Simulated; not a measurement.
# NHSe (triplet): wB97M-V, B2PLYP over vertical spin and charge gaps, def2-QZVPP

How well do these functionals follow the top wave-function level for NHSe (triplet) over vertical spin and charge gaps?

Computed with an electronic-structure code, Gaussian basis. Level: def2-QZVPP, all electrons in the functionals, frozen cores in the correlation of double hybrids and RPA.

Plan: wB97M-V, B2PLYP, at charge 0, triplet; charge 0, singlet; charge 0, quintet; charge 1, doublet; charge 1, quartet.

10 further runs of the same task are left out: 10 set aside as unsound or not needed.

### Step 1. The system

The geometry is a PBE0/def2-TZVP stationary point (not a proven minimum). No spin-orbit coupling is included. The filled d shell of Se may be among the frozen orbitals whatever the setting's name suggests; the logs give the count.

3 atoms, charge 0, spin multiplicity 3.

Atoms are counted from 1 here; the program's logs count them from 0.

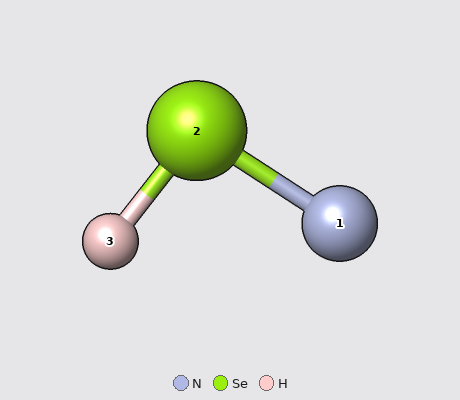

The geometry (nitrogen light blue, selenium green, hydrogen pink); atoms are numbered from 1 in the order of the file.

Geometry (Å):

```xyz
3
HNSe
N     0.00000    0.04094    1.52840
Se    0.00000   -0.02565   -0.26541
H     0.00000    1.44082   -0.44731
```

No dispersion term is added; wB97M-V holds VV10 nonlocal correlation.

The geometry shown and the zero of energy belong to the point charge 0, triplet. The yardstick, RCCSD(T), and other wave-function levels (R restricted, U unrestricted, valence and pair active spaces) come from earlier runs.

### Step 2. wB97M-V, charge 0, triplet

The input, in.yaml:

```yaml
crystal:
  periodic: [false, false, false]
  atoms:
    - {symbol: N, position_ang: [0.000000, 0.040937, 1.528399]}
    - {symbol: Se, position_ang: [0.000000, -0.025654, -0.265413]}
    - {symbol: H, position_ang: [0.000000, 1.440823, -0.447305]}
basis:
  gaussian: {orbitals: "def2-QZVPP.json"}
magnetization: {spin_polarized: true, initial_magnetization: 2}
hamiltonian: {xc: {name: wB97M-V}}
output: {orbitals: {seedname: orbitals}}
```

The run is started by

```bash
$ dft run in.yaml --threads 1 --pin off --events-out ev --progress --plain --max-ram 2393MiB
```

Standard output (excerpt; [...] marks lines left out):

```text
Functional definition: wB97M-V
  name "wB97M-V"
  cite "Mardirossian & Head-Gordon, J. Chem. Phys. 144, 214110 (2016) doi:10.1063/1.4952647"
  cite "Becke, J. Chem. Phys. 107, 8554 (1997) doi:10.1063/1.475007"
  cite "Vydrov & Van Voorhis, J. Chem. Phys. 133, 244103 (2010) doi:10.1063/1.3521275"
  # Of w^i u^j: cxij and so on, Table III.
[...]
  gx(w, u) = 1 - cx + cx01*u + cx10*w
  gss(w, u) = css00 + css04*u^4 + css10*w + css20*w^2 + css43*w^4*u^3
  gos(w, u) = cos00 + cos10*w + (cos20 + cos21*u)*w^2 + (cos60 + cos61*u)*w^6
[...]
      + integral(e_c_pw_mod_opposite_spin*gos(b97_w_opposite, b97_u_opposite)) + vv10(b, c)
770 factors; their error is unknown
135 factors; integrals over basis functions are off by at most 7.8e-5 eV
[...]
mean field -66850.31242061 eV, -2456.7036686883 hartree, gradient 3.5e-5 eV, S^2 2.013348; 0 other end points of the search recorded, 0 dependent functions left out
reference -66850.31245644 eV, -2456.7036700048 hartree; 22, 20 occupied and 154, 156 virtual orbitals, 770 factors
Total energy: -66850.31245644 eV, -2456.7036700048 hartree
```

Run time: 18 s. Hardware: 1 thread of Arm Neoverse V1, shared host; peak memory 0.45 GiB.

From the report: ⟨S²⟩ of the determinant 2.013 (pure triplet: 2.00).

### Step 3. wB97M-V, charge 0, singlet

in.yaml, as its differences from that of step 2:

```diff
@@ -8,3 +8,3 @@
   gaussian: {orbitals: "def2-QZVPP.json"}
-magnetization: {spin_polarized: true, initial_magnetization: 2}
+magnetization: {spin_polarized: true, initial_magnetization: 0}
 hamiltonian: {xc: {name: wB97M-V}}
```

The command is unchanged.

Standard output (excerpt; [...] marks lines left out):

```text
Functional definition: wB97M-V
  name "wB97M-V"
  cite "Mardirossian & Head-Gordon, J. Chem. Phys. 144, 214110 (2016) doi:10.1063/1.4952647"
  cite "Becke, J. Chem. Phys. 107, 8554 (1997) doi:10.1063/1.475007"
  cite "Vydrov & Van Voorhis, J. Chem. Phys. 133, 244103 (2010) doi:10.1063/1.3521275"
  # Of w^i u^j: cxij and so on, Table III.
[...]
  gx(w, u) = 1 - cx + cx01*u + cx10*w
  gss(w, u) = css00 + css04*u^4 + css10*w + css20*w^2 + css43*w^4*u^3
  gos(w, u) = cos00 + cos10*w + (cos20 + cos21*u)*w^2 + (cos60 + cos61*u)*w^6
[...]
      + integral(e_c_pw_mod_opposite_spin*gos(b97_w_opposite, b97_u_opposite)) + vv10(b, c)
770 factors; their error is unknown
135 factors; integrals over basis functions are off by at most 7.8e-5 eV
[...]
mean field -66850.01007088 eV, -2456.6925575404 hartree, gradient 2.0e-5 eV, S^2 0.653331; 6 other end points of the search recorded, 0 dependent functions left out
reference -66850.01010703 eV, -2456.6925588690 hartree; 21, 21 occupied and 155, 155 virtual orbitals, 770 factors
Total energy: -66850.01010703 eV, -2456.6925588690 hartree
```

It took 83 s on 1 thread of Arm Neoverse V1, shared host; peak memory 0.63 GiB.

From the report: ⟨S²⟩ of the determinant 0.653 (pure singlet: 0.00). The determinant is far from a pure spin state, so its energy mixes those of several spin states (harmless only where they are near-degenerate, as at dissociation).

From charge 0, triplet: +0.302 eV.

### Step 4. wB97M-V, charge 0, quintet

in.yaml, as its differences from that of step 3:

```diff
@@ -8,3 +8,3 @@
   gaussian: {orbitals: "def2-QZVPP.json"}
-magnetization: {spin_polarized: true, initial_magnetization: 0}
+magnetization: {spin_polarized: true, initial_magnetization: 4}
 hamiltonian: {xc: {name: wB97M-V}}
```

Same command.

Standard output (excerpt; [...] marks lines left out):

```text
Functional definition: wB97M-V
  name "wB97M-V"
  cite "Mardirossian & Head-Gordon, J. Chem. Phys. 144, 214110 (2016) doi:10.1063/1.4952647"
  cite "Becke, J. Chem. Phys. 107, 8554 (1997) doi:10.1063/1.475007"
  cite "Vydrov & Van Voorhis, J. Chem. Phys. 133, 244103 (2010) doi:10.1063/1.3521275"
  # Of w^i u^j: cxij and so on, Table III.
[...]
  gx(w, u) = 1 - cx + cx01*u + cx10*w
  gss(w, u) = css00 + css04*u^4 + css10*w + css20*w^2 + css43*w^4*u^3
  gos(w, u) = cos00 + cos10*w + (cos20 + cos21*u)*w^2 + (cos60 + cos61*u)*w^6
[...]
      + integral(e_c_pw_mod_opposite_spin*gos(b97_w_opposite, b97_u_opposite)) + vv10(b, c)
770 factors; their error is unknown
135 factors; integrals over basis functions are off by at most 7.8e-5 eV
[...]
mean field -66844.99073559 eV, -2456.5081003710 hartree, gradient 2.8e-5 eV, S^2 6.011138; 3 other end points of the search recorded, 0 dependent functions left out
reference -66844.99076917 eV, -2456.5081016048 hartree; 23, 19 occupied and 153, 157 virtual orbitals, 770 factors
Total energy: -66844.99076917 eV, -2456.5081016048 hartree
```

Run time: 49 s. Hardware: 1 thread of Arm Neoverse V1, shared host; peak memory 0.63 GiB.

From the report: ⟨S²⟩ of the determinant 6.011 (pure quintet: 6.00).

From charge 0, triplet: +5.322 eV.

### Step 5. wB97M-V, charge 1, doublet

in.yaml, as its differences from that of step 4:

```diff
@@ -8,3 +8,4 @@
   gaussian: {orbitals: "def2-QZVPP.json"}
-magnetization: {spin_polarized: true, initial_magnetization: 4}
+total_charge: 1
+magnetization: {spin_polarized: true, initial_magnetization: 1}
 hamiltonian: {xc: {name: wB97M-V}}
```

Same command.

Standard output (excerpt; [...] marks lines left out):

```text
Functional definition: wB97M-V
  name "wB97M-V"
  cite "Mardirossian & Head-Gordon, J. Chem. Phys. 144, 214110 (2016) doi:10.1063/1.4952647"
  cite "Becke, J. Chem. Phys. 107, 8554 (1997) doi:10.1063/1.475007"
  cite "Vydrov & Van Voorhis, J. Chem. Phys. 133, 244103 (2010) doi:10.1063/1.3521275"
  # Of w^i u^j: cxij and so on, Table III.
[...]
  gx(w, u) = 1 - cx + cx01*u + cx10*w
  gss(w, u) = css00 + css04*u^4 + css10*w + css20*w^2 + css43*w^4*u^3
  gos(w, u) = cos00 + cos10*w + (cos20 + cos21*u)*w^2 + (cos60 + cos61*u)*w^6
[...]
      + integral(e_c_pw_mod_opposite_spin*gos(b97_w_opposite, b97_u_opposite)) + vv10(b, c)
770 factors; their error is unknown
135 factors; integrals over basis functions are off by at most 7.8e-5 eV
[...]
mean field -66840.99240994 eV, -2456.3611646134 hartree, gradient 4.3e-5 eV, S^2 1.067701; 0 other end points of the search recorded, 0 dependent functions left out
reference -66840.99244696 eV, -2456.3611659739 hartree; 21, 20 occupied and 155, 156 virtual orbitals, 770 factors
Total energy: -66840.99244696 eV, -2456.3611659739 hartree
```

Wall time 22 s (1 thread of Arm Neoverse V1, shared host); peak memory 0.47 GiB.

From the report: ⟨S²⟩ of the determinant 1.068 (pure doublet: 0.75).

From charge 0, triplet: +9.320 eV.

### Step 6. wB97M-V, charge 1, quartet

in.yaml, as its differences from that of step 5:

```diff
@@ -9,3 +9,3 @@
 total_charge: 1
-magnetization: {spin_polarized: true, initial_magnetization: 1}
+magnetization: {spin_polarized: true, initial_magnetization: 3}
 hamiltonian: {xc: {name: wB97M-V}}
```

Launched as before.

Standard output (excerpt; [...] marks lines left out):

```text
Functional definition: wB97M-V
  name "wB97M-V"
  cite "Mardirossian & Head-Gordon, J. Chem. Phys. 144, 214110 (2016) doi:10.1063/1.4952647"
  cite "Becke, J. Chem. Phys. 107, 8554 (1997) doi:10.1063/1.475007"
  cite "Vydrov & Van Voorhis, J. Chem. Phys. 133, 244103 (2010) doi:10.1063/1.3521275"
  # Of w^i u^j: cxij and so on, Table III.
[...]
  gx(w, u) = 1 - cx + cx01*u + cx10*w
  gss(w, u) = css00 + css04*u^4 + css10*w + css20*w^2 + css43*w^4*u^3
  gos(w, u) = cos00 + cos10*w + (cos20 + cos21*u)*w^2 + (cos60 + cos61*u)*w^6
[...]
      + integral(e_c_pw_mod_opposite_spin*gos(b97_w_opposite, b97_u_opposite)) + vv10(b, c)
770 factors; their error is unknown
135 factors; integrals over basis functions are off by at most 7.8e-5 eV
[...]
mean field -66839.35958376 eV, -2456.3011593582 hartree, gradient 4.5e-5 eV, S^2 3.760161; 1 other end points of the search recorded, 0 dependent functions left out
reference -66839.35962043 eV, -2456.3011607057 hartree; 22, 19 occupied and 154, 157 virtual orbitals, 770 factors
Total energy: -66839.35962043 eV, -2456.3011607057 hartree
```

It took 46 s on 1 thread of Arm Neoverse V1, shared host; peak memory 0.62 GiB.

From the report: ⟨S²⟩ of the determinant 3.760 (pure quartet: 3.75).

From charge 0, triplet: +10.953 eV.

### Step 7. B2PLYP, charge 0, triplet

The input, in.yaml:

```yaml
crystal:
  periodic: [false, false, false]
  atoms:
    - {symbol: N, position_ang: [0.000000, 0.040937, 1.528399]}
    - {symbol: Se, position_ang: [0.000000, -0.025654, -0.265413]}
    - {symbol: H, position_ang: [0.000000, 1.440823, -0.447305]}
basis:
  gaussian: {orbitals: "def2-QZVPP.json"}
magnetization: {spin_polarized: true, initial_magnetization: 2}
hamiltonian: {xc: {name: B2PLYP}}
correlation: {electrons: outside_noble_gas}
```

The command is unchanged.

Standard output (excerpt; [...] marks lines left out):

```text
Functional definition: B2PLYP
  name "B2PLYP"
  cite "Grimme, J. Chem. Phys. 124, 034108 (2006) doi:10.1063/1.2148954"
  cite "Becke, Phys. Rev. A 38, 3098 (1988) doi:10.1103/PhysRevA.38.3098"
  cite "Lee, Yang & Parr, Phys. Rev. B 37, 785 (1988) doi:10.1103/PhysRevB.37.785"
[...]
1124 factors; integrals over basis functions are off by at most 1.2e-3 eV
[...]
mean field -66839.42645528 eV, -2456.3036168409 hartree, gradient 7.1e-6 eV, S^2 2.020822; 0 other end points of the search recorded, 0 dependent functions left out
15 core orbitals not correlated: weight in the atoms' cores, before any rotation towards them, 1.000 or more for the frozen orbitals, at most 0.000 for the correlated occupied ones
reference -66839.42658327 eV, -2456.3036215448 hartree; 7, 5 occupied and 154, 156 virtual orbitals, 1124 factors
second order -10.74343241 eV of doubles, -0.00000000 eV of singles
Total energy: -66842.32731003 eV, -2456.4102212867 hartree
```

It took 12 s on 1 thread of Arm Neoverse V1, shared host; peak memory 0.42 GiB.

From the report: ⟨S²⟩ of the determinant 2.021 (pure triplet: 2.00).

### Step 8. B2PLYP, charge 0, singlet

in.yaml, as its differences from that of step 7:

```diff
@@ -8,3 +8,3 @@
   gaussian: {orbitals: "def2-QZVPP.json"}
-magnetization: {spin_polarized: true, initial_magnetization: 2}
+magnetization: {spin_polarized: true, initial_magnetization: 0}
 hamiltonian: {xc: {name: B2PLYP}}
```

Launched as before.

Standard output (excerpt; [...] marks lines left out):

```text
Functional definition: B2PLYP
  name "B2PLYP"
  cite "Grimme, J. Chem. Phys. 124, 034108 (2006) doi:10.1063/1.2148954"
  cite "Becke, Phys. Rev. A 38, 3098 (1988) doi:10.1103/PhysRevA.38.3098"
  cite "Lee, Yang & Parr, Phys. Rev. B 37, 785 (1988) doi:10.1103/PhysRevB.37.785"
[...]
1124 factors; integrals over basis functions are off by at most 1.2e-3 eV
[...]
mean field -66839.04096003 eV, -2456.2894501518 hartree, gradient 4.1e-6 eV, S^2 0.885198; 8 other end points of the search recorded, 0 dependent functions left out
15 core orbitals not correlated: weight in the atoms' cores, before any rotation towards them, 1.000 or more for the frozen orbitals, at most 0.000 for the correlated occupied ones
reference -66839.04108734 eV, -2456.2894548303 hartree; 6, 6 occupied and 155, 155 virtual orbitals, 1124 factors
second order -11.34502964 eV of doubles, -0.00000000 eV of singles
Total energy: -66842.10424534 eV, -2456.4020238106 hartree
```

Wall time 55 s (1 thread of Arm Neoverse V1, shared host); peak memory 0.48 GiB.

From the report: ⟨S²⟩ of the determinant 0.885 (pure singlet: 0.00). The determinant is far from a pure spin state, so its energy mixes those of several spin states (harmless only where they are near-degenerate, as at dissociation).

From charge 0, triplet: +0.223 eV.

### Step 9. B2PLYP, charge 0, quintet

in.yaml, as its differences from that of step 8:

```diff
@@ -8,3 +8,3 @@
   gaussian: {orbitals: "def2-QZVPP.json"}
-magnetization: {spin_polarized: true, initial_magnetization: 0}
+magnetization: {spin_polarized: true, initial_magnetization: 4}
 hamiltonian: {xc: {name: B2PLYP}}
```

Same command.

Standard output (excerpt; [...] marks lines left out):

```text
Functional definition: B2PLYP
  name "B2PLYP"
  cite "Grimme, J. Chem. Phys. 124, 034108 (2006) doi:10.1063/1.2148954"
  cite "Becke, Phys. Rev. A 38, 3098 (1988) doi:10.1103/PhysRevA.38.3098"
  cite "Lee, Yang & Parr, Phys. Rev. B 37, 785 (1988) doi:10.1103/PhysRevB.37.785"
[...]
1124 factors; integrals over basis functions are off by at most 1.2e-3 eV
[...]
mean field -66834.38131565 eV, -2456.1182113792 hartree, gradient 8.7e-6 eV, S^2 6.019017; 4 other end points of the search recorded, 0 dependent functions left out
15 core orbitals not correlated: weight in the atoms' cores, before any rotation towards them, 1.000 or more for the frozen orbitals, at most 0.000 for the correlated occupied ones
reference -66834.38143897 eV, -2456.1182159113 hartree; 8, 4 occupied and 153, 157 virtual orbitals, 1124 factors
second order -9.54569463 eV of doubles, -0.00000000 eV of singles
Total energy: -66836.95877652 eV, -2456.2129313193 hartree
```

Wall time 18 s (1 thread of Arm Neoverse V1, shared host); peak memory 0.42 GiB.

From the report: ⟨S²⟩ of the determinant 6.019 (pure quintet: 6.00).

From charge 0, triplet: +5.369 eV.

### Step 10. B2PLYP, charge 1, doublet

in.yaml, as its differences from that of step 9:

```diff
@@ -8,3 +8,4 @@
   gaussian: {orbitals: "def2-QZVPP.json"}
-magnetization: {spin_polarized: true, initial_magnetization: 4}
+total_charge: 1
+magnetization: {spin_polarized: true, initial_magnetization: 1}
 hamiltonian: {xc: {name: B2PLYP}}
```

Same command.

Standard output (excerpt; [...] marks lines left out):

```text
Functional definition: B2PLYP
  name "B2PLYP"
  cite "Grimme, J. Chem. Phys. 124, 034108 (2006) doi:10.1063/1.2148954"
  cite "Becke, Phys. Rev. A 38, 3098 (1988) doi:10.1103/PhysRevA.38.3098"
  cite "Lee, Yang & Parr, Phys. Rev. B 37, 785 (1988) doi:10.1103/PhysRevB.37.785"
[...]
1124 factors; integrals over basis functions are off by at most 1.2e-3 eV
[...]
mean field -66830.23018213 eV, -2455.9656600362 hartree, gradient 1.7e-6 eV, S^2 1.319093; 5 other end points of the search recorded, 0 dependent functions left out
15 core orbitals not correlated: weight in the atoms' cores, before any rotation towards them, 1.000 or more for the frozen orbitals, at most 0.000 for the correlated occupied ones
reference -66830.23029910 eV, -2455.9656643350 hartree; 6, 5 occupied and 155, 156 virtual orbitals, 1124 factors
second order -10.03108050 eV of doubles, -0.00000000 eV of singles
Total energy: -66832.93869084 eV, -2456.0651958954 hartree
```

It took 41 s on 1 thread of Arm Neoverse V1, shared host; peak memory 0.54 GiB.

From the report: ⟨S²⟩ of the determinant 1.319 (pure doublet: 0.75). The determinant is far from a pure spin state, so its energy mixes those of several spin states (harmless only where they are near-degenerate, as at dissociation).

From charge 0, triplet: +9.389 eV.

### Step 11. B2PLYP, charge 1, quartet

in.yaml, as its differences from that of step 10:

```diff
@@ -9,3 +9,3 @@
 total_charge: 1
-magnetization: {spin_polarized: true, initial_magnetization: 1}
+magnetization: {spin_polarized: true, initial_magnetization: 3}
 hamiltonian: {xc: {name: B2PLYP}}
```

Same command.

Standard output (excerpt; [...] marks lines left out):

```text
Functional definition: B2PLYP
  name "B2PLYP"
  cite "Grimme, J. Chem. Phys. 124, 034108 (2006) doi:10.1063/1.2148954"
  cite "Becke, Phys. Rev. A 38, 3098 (1988) doi:10.1103/PhysRevA.38.3098"
  cite "Lee, Yang & Parr, Phys. Rev. B 37, 785 (1988) doi:10.1103/PhysRevB.37.785"
[...]
1124 factors; integrals over basis functions are off by at most 1.2e-3 eV
[...]
mean field -66828.93952733 eV, -2455.9182293472 hartree, gradient 4.5e-6 eV, S^2 3.765474; 2 other end points of the search recorded, 0 dependent functions left out
15 core orbitals not correlated: weight in the atoms' cores, before any rotation towards them, 1.000 or more for the frozen orbitals, at most 0.000 for the correlated occupied ones
reference -66828.93964444 eV, -2455.9182336510 hartree; 7, 4 occupied and 154, 157 virtual orbitals, 1124 factors
second order -8.84292062 eV of doubles, -0.00000000 eV of singles
Total energy: -66831.32723301 eV, -2456.0059759125 hartree
```

Wall time 14 s (1 thread of Arm Neoverse V1, shared host); peak memory 0.41 GiB.

From the report: ⟨S²⟩ of the determinant 3.765 (pure quartet: 3.75).

From charge 0, triplet: +11.000 eV.

### Step 12. The comparison

No level is safe as a reference over these points; RCCSD(T) serves as a yardstick only. It comes from earlier runs at the same points. Energies in eV, counted from charge 0, triplet; blanks weren't run or aren't comparable.

```
   level  triplet to singlet  triplet to quintet  ionisation to the doublet cation  ionisation to the quartet cation
RCCSD(T)               0.280               5.319                             9.081                            10.984
 wB97M-V               0.302               5.322                             9.320                            10.953
  B2PLYP               0.223               5.369                             9.389                            11.000
```

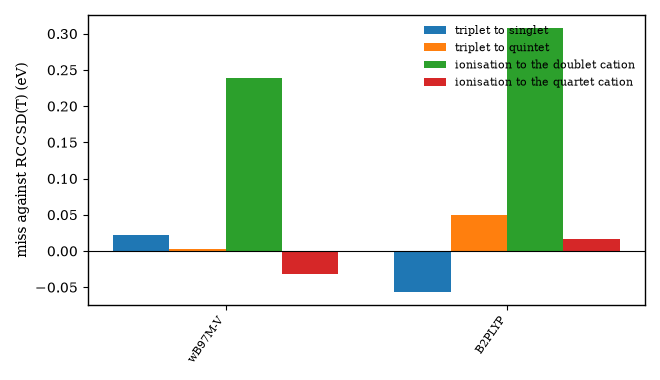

Misses of the gaps against RCCSD(T).

Largest miss and mean time a point (RCCSD(T) took 7.2 min a point; shared hosts):

```
  level  largest miss (eV)                             where  time a point
wB97M-V             +0.239  ionisation to the doublet cation          43 s
 B2PLYP             +0.308  ionisation to the doublet cation          28 s
```

### Step 13. Summary of results

| quantity | value |
| --- | --- |
| triplet to singlet, RCCSD(T) | 0.280 eV |
| triplet to quintet, RCCSD(T) | 5.319 eV |
| ionisation to the doublet cation, RCCSD(T) | 9.081 eV |
| ionisation to the quartet cation, RCCSD(T) | 10.984 eV |
| largest miss, wB97M-V | +0.239 eV (ionisation to the doublet cation) |
| largest miss, B2PLYP | +0.308 eV (ionisation to the doublet cation) |

What this shows: Of the functionals, wB97M-V keep the smallest largest miss at the points compared (at most 0.239 eV) and B2PLYP strays most (0.308 eV, at ionisation to the doublet cation). wB97M-V, B2PLYP clearly break the spin symmetry at some points (⟨S²⟩ up to 0.89 above the pure value), so energy there is bought with a mixed spin. Functionals and the yardstick converge differently with the basis, so part of each miss in def2-QZVPP is the basis. The yardstick itself may be off where one determinant is a poor start.
